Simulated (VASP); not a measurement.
**Efg calculation, with input and output: CaCd (part 1 of 2)**

CaCd (2 atoms in the cell), computed with Kohn-Sham DFT of a periodic cell, PBEsol, VASP PAW PBE potentials, recommended, spin-polarised (VASP 6.6.1).

The structure derives from a Materials Project entry.

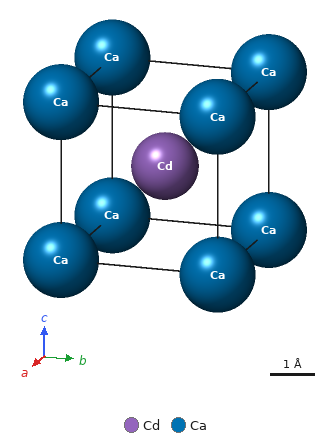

Figure 1. The input geometry (spheres-only view of the cell of the calculation, seen slightly off an axis).

### INCAR
```
SYSTEM = CaCd
PREC = Accurate
ENCUT = 300
EDIFF = 1E-8
ISMEAR = 0
SIGMA = 0.05
LREAL = .FALSE.
LASPH = .TRUE.
NELM = 80
ALGO = Fast
ISIF = 2
LWAVE = .FALSE.
LCHARG = .FALSE.
ISPIN = 2
MAGMOM = 0.5 0
LORBIT = 11
GGA = PS
LEFG = .TRUE.
LMAXMIX = 6
```

### KPOINTS
```
regular mesh
0
G
  7 7 7
  0 0 0
```

### POSCAR
```
CaCd
1.0
    3.8092603100      0.0000000000      0.0000000000
    0.0000000000      3.8092603100      0.0000000000
    0.0000000000      0.0000000000      3.8092603100
Cd Ca
1 1
Direct
    0.5000000000      0.5000000000      0.5000000000
    0.0000000000      0.0000000000      0.0000000000
```

Machine: 1 thread of Intel Xeon (Emerald Rapids), 450 GiB of memory available, shared host.

Launched with:
```bash
cat potpaw_PBE.64/Cd/POTCAR potpaw_PBE.64/Ca_sv/POTCAR > POTCAR
mpirun -np 1 vasp_std > vasp.out
```

### OSZICAR
```
N       E                     dE             d eps       ncg     rms          rms(c)
DAV:   1     0.117432570839E+03    0.11743E+03   -0.84293E+03  1207   0.923E+02
DAV:   2    -0.116697173294E+01   -0.11860E+03   -0.11736E+03  1424   0.293E+02
DAV:   3    -0.421910575346E+01   -0.30521E+01   -0.30148E+01  1906   0.491E+01
DAV:   4    -0.427034720075E+01   -0.51241E-01   -0.51238E-01  1462   0.443E+00
DAV:   5    -0.427126283377E+01   -0.91563E-03   -0.91562E-03  1760   0.506E-01    0.415E+00
RMM:   6    -0.407464333512E+01    0.19662E+00   -0.79540E-01  1298   0.696E+00    0.246E+00
RMM:   7    -0.407187658679E+01    0.27667E-02   -0.14882E-01  1440   0.214E+00    0.146E+00
RMM:   8    -0.407160010819E+01    0.27648E-03   -0.26373E-02  1495   0.128E+00    0.762E-01
RMM:   9    -0.407053372523E+01    0.10664E-02   -0.54722E-03  1602   0.641E-01    0.203E-01
RMM:  10    -0.407040011610E+01    0.13361E-03   -0.14140E-03  1629   0.269E-01    0.542E-02
RMM:  11    -0.407036236882E+01    0.37747E-04   -0.55706E-04  1674   0.132E-01    0.182E-02
RMM:  12    -0.407038075781E+01   -0.18389E-04   -0.20289E-04  1762   0.686E-02    0.173E-02
RMM:  13    -0.407038341374E+01   -0.26559E-05   -0.68744E-05  1828   0.410E-02    0.581E-03
RMM:  14    -0.407038485040E+01   -0.14367E-05   -0.29027E-05  1914   0.219E-02    0.214E-03
RMM:  15    -0.407038620730E+01   -0.13569E-05   -0.11912E-05  1935   0.129E-02    0.110E-03
RMM:  16    -0.407038679281E+01   -0.58552E-06   -0.53115E-06  1871   0.788E-03    0.608E-04
RMM:  17    -0.407038705838E+01   -0.26557E-06   -0.24654E-06  1697   0.520E-03    0.191E-04
RMM:  18    -0.407038719773E+01   -0.13934E-06   -0.12235E-06  1398   0.367E-03    0.107E-04
RMM:  19    -0.407038727965E+01   -0.81921E-07   -0.66679E-07  1335   0.294E-03    0.983E-05
RMM:  20    -0.407038732942E+01   -0.49776E-07   -0.36517E-07  1262   0.245E-03    0.668E-05
RMM:  21    -0.407038734234E+01   -0.12915E-07   -0.19219E-07  1136   0.214E-03    0.548E-05
RMM:  22    -0.407038735865E+01   -0.16310E-07   -0.17907E-07  1100   0.203E-03    0.716E-05
RMM:  23    -0.407038736637E+01   -0.77198E-08   -0.94844E-08   961   0.166E-03
   1 F= -.40703874E+01 E0= -.40699928E+01  d E =-.789051E-03  mag=    -0.0000
```

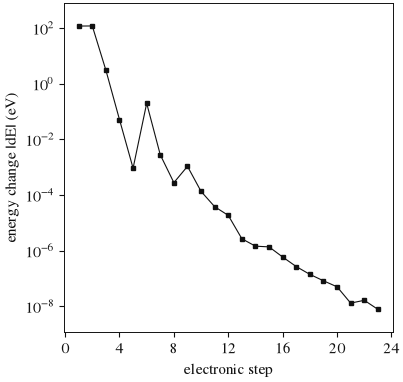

Figure 2. Convergence of the self-consistent field: energy change |dE| against the electronic step. It takes 23 electronic steps. The density is held fixed in the first few steps, and dE rises again when its update begins.

### Parts of OUTCAR
```
SYSTEM = CaCd
   PREC = Accurate
   ENCUT = 300
   EDIFF = 1E-8
   ISMEAR = 0
   LREAL = .FALSE.
   LASPH = .TRUE.
   NELM = 80
   ISIF = 2
   ISPIN = 2
   LORBIT = 11
   GGA = PS

 ion  position               nearest neighbor table
   1  0.500  0.500  0.500-   2 3.30   2 3.30   2 3.30   2 3.30   2 3.30   2 3.30   2 3.30   2 3.30

   2  0.000  0.000  0.000-   1 3.30   1 3.30   1 3.30   1 3.30   1 3.30   1 3.30   1 3.30   1 3.30

  LATTYP: Found a simple cubic cell.
 ALAT       =     3.8092603100

  Lattice vectors:

 A1 = (   3.8092603100,   0.0000000000,   0.0000000000)
 A2 = (   0.0000000000,   3.8092603100,   0.0000000000)
 A3 = (   0.0000000000,   0.0000000000,   3.8092603100)

Analysis of symmetry for initial positions (statically):
=====================================================================
 Subroutine PRICEL returns:
 Original cell was already a primitive cell.

 Routine SETGRP: Setting up the symmetry group for a
 simple cubic supercell.

 Subroutine GETGRP returns: Found 48 space group operations
 (whereof 48 operations were pure point group operations)
 out of a pool of 48 trial point group operations.

The static configuration has the point symmetry O_h .

Analysis of symmetry for dynamics (positions and initial velocities):
=====================================================================
 Subroutine PRICEL returns:
 Original cell was already a primitive cell.

 Routine SETGRP: Setting up the symmetry group for a
 simple cubic supercell.

 Subroutine GETGRP returns: Found 48 space group operations
 (whereof 48 operations were pure point group operations)
 out of a pool of 48 trial point group operations.

The dynamic configuration has the point symmetry O_h .

Analysis of structural, dynamic, and magnetic symmetry:
=====================================================================
 Subroutine PRICEL returns:
 Original cell was already a primitive cell.

 Routine SETGRP: Setting up the symmetry group for a
 simple cubic supercell.

 Subroutine GETGRP returns: Found 48 space group operations
 (whereof 48 operations were pure point group operations)
 out of a pool of 48 trial point group operations.

The overall configuration has the point symmetry O_h .

 Subroutine INISYM returns: Found 48 space group operations
 (whereof 48 operations are pure point group operations),
 and found     1 'primitive' translations

----------------------------------------------------------------------------------------

                                     Primitive cell

  volume of cell :      55.2741

  direct lattice vectors                    reciprocal lattice vectors
     3.809260310  0.000000000  0.000000000     0.262518158  0.000000000  0.000000000
     0.000000000  3.809260310  0.000000000     0.000000000  0.262518158  0.000000000
     0.000000000  0.000000000  3.809260310     0.000000000  0.000000000  0.262518158

  length of vectors
     3.809260310  3.809260310  3.809260310     0.262518158  0.262518158  0.262518158

  position of ions in fractional coordinates (direct lattice)
     0.500000000  0.500000000  0.500000000
     0.000000000  0.000000000  0.000000000

  ion indices of the primitive-cell ions
   primitive index   ion index
                 1           1
                 2           2

----------------------------------------------------------------------------------------

 KPOINTS: regular mesh

Automatic generation of k-mesh.
 Grid dimensions read from file:
 generate k-points for:    7    7    7

 Generating k-lattice:

  Cartesian coordinates                     Fractional coordinates (reciprocal lattice)
     0.037502594  0.000000000  0.000000000     0.142857143  0.000000000  0.000000000
     0.000000000  0.037502594  0.000000000     0.000000000  0.142857143  0.000000000
     0.000000000  0.000000000  0.037502594     0.000000000  0.000000000  0.142857143

  Length of vectors
     0.037502594  0.037502594  0.037502594

  Shift w.r.t. Gamma in fractional coordinates (k-lattice)
     0.000000000  0.000000000  0.000000000

 Subroutine IBZKPT returns following result:
 ===========================================

 Found     20 irreducible k-points:

 Following reciprocal coordinates:
            Coordinates               Weight
  0.000000  0.000000  0.000000      1.000000
  0.142857  0.000000  0.000000      6.000000
  0.285714  0.000000  0.000000      6.000000
  0.428571  0.000000  0.000000      6.000000
  0.142857  0.142857  0.000000     12.000000
  0.285714  0.142857  0.000000     24.000000
  0.428571  0.142857  0.000000     24.000000
  0.285714  0.285714  0.000000     12.000000
  0.428571  0.285714  0.000000     24.000000
  0.428571  0.428571  0.000000     12.000000
  0.142857  0.142857  0.142857      8.000000
  0.285714  0.142857  0.142857     24.000000
  0.428571  0.142857  0.142857     24.000000
  0.285714  0.285714  0.142857     24.000000
  0.428571  0.285714  0.142857     48.000000
  0.428571  0.428571  0.142857     24.000000
  0.285714  0.285714  0.285714      8.000000
  0.428571  0.285714  0.285714     24.000000
  0.428571  0.428571  0.285714     24.000000
  0.428571  0.428571  0.428571      8.000000
   k-points           NKPTS =     20   k-points in BZ     NKDIM =     20   number of bands    NBANDS=     15
   number of dos      NEDOS =    301   number of ions     NIONS =      2
   total plane-waves  NPLWV =  13824
   dimension x,y,z NGX =    24 NGY =   24 NGZ =   24
   dimension x,y,z NGXF=    48 NGYF=   48 NGZF=   48
   ions per type =               1   1
   NGX,Y,Z   is equivalent  to a cutoff of  10.47, 10.47, 10.47 a.u.
   NGXF,Y,Z  is equivalent  to a cutoff of  20.95, 20.95, 20.95 a.u.
 SYSTEM =  CaCd
   PREC   = accura    normal or accurate (medium, high low for compatibility)
   ISTART =      0    job   : 0-new  1-cont  2-samecut
   ICHARG =      2    charge: 1-file 2-atom 10-const
   ISPIN  =      2    spin polarized calculation?
   LNONCOLLINEAR =      F non collinear calculations
   LSORBIT =      F    spin-orbit coupling
   LASPH  =      T    aspherical Exc in radial PAW
   ENCUT  =  300.0 eV  22.05 Ry    4.70 a.u.   5.38  5.38  5.38*2*pi/ulx,y,z
   NELM   =     80;   NELMIN=  2; NELMDL= -5     # of ELM steps
   EDIFF  = 0.1E-07   stopping-criterion for ELM
   LREAL  =      F    real-space projection
   EDIFFG = 0.1E-06   stopping-criterion for IOM
   NSW    =      0    number of steps for IOM
   IBRION =     -1    ionic relax: 0-MD 1-quasi-New 2-CG
   NFREE  =      0    steps in history (QN), initial steepest desc. (CG)
   ISIF   =      2    stress and relaxation
   ISYM   =      2    0-nonsym 1-usesym 2-fastsym
   POTIM  = 0.5000    time-step for ionic-motion
   TEBEG  =    0.0;   TEEND  =   0.0 temperature during run
   PSTRESS=    0.0 pullay stress
   NELECT =      22.0000    total number of electrons
   NUPDOWN=      -1.0000    fix difference up-down
   EMIN   =  10.00;   EMAX   =-10.00  energy-range for DOS
   EFERMI =   0.00;   METHOD = LEGACY
   ISMEAR =     0;   SIGMA  =   0.05  broadening in eV -4-tet -1-fermi 0-gaus
   EFERMI_NEDOS =   21; number of points for ismear=-14 and -15
   IALGO  =     68    algorithm
   IMIX   =      4    mixing-type and parameters
     AMIX     =   0.40;   BMIX     =  1.00
     AMIX_MAG =   1.60;   BMIX_MAG =  1.00
  volume/ion in A,a.u.               =      27.64       186.50
  Fermi-wavevector in a.u.,A,eV,Ry     =   1.204227  2.275659 19.730665  1.450163
  Thomas-Fermi vector in A             =   2.339958
   LORBIT       =     11    0 simple, 1 ext, 2 COOP (PROOUT), +10 PAW based schemes
   GGA     = PS    functional components
   LHFCALC =     F    Hartree Fock is set to
   AEXX    =    0.0000 exact exchange contribution
   IVDW    =     0    specifies the selected vdW correction
   LEPSILON=     F    determine dielectric tensor
   LRPA    =     F    only Hartree local field effects (RPA)
 spin polarized calculation
 RMM-DIIS sequential band-by-band and
 Gauss-broadening in eV      SIGMA  =   0.05
  energy-cutoff  :      300.00
  volume of cell :       55.27
 maximum number of plane-waves:       669
 NGX is ok and might be reduce to    24
   NGX = 11   NGY = 11   NGZ = 11

 number of electron      22.0000013 magnetization       0.0000005

 number of electron      22.0000013 magnetization      -0.0000007

 Free energy of the ion-electron system (eV)
  ---------------------------------------------------
  ext. energy  EPLUGINS =         0.00000000
  ---------------------------------------------------
  free energy    TOTEN  =        -4.07038737 eV

  energy without entropy =       -4.06959832  energy(sigma->0) =       -4.06999284

 E-fermi :   2.4162     XC(G=0):  -9.6094     alpha+bet : -8.0737

 val. band max:        2.2870443071   @ k =   0.2857   0.1429   0.1429
 cond. band min:       2.4400435210   @ k =   0.2857   0.2857   0.0000
 fundamental gap:      0.1529992139
 Fermi energy:         2.4162260141

 spin component 1
```

The VASP run behind this (2 atoms in its input) took 24 s of wall time on one MPI rank of Intel Xeon Platinum 8559C (Emerald Rapids). The machine was shared with other jobs.
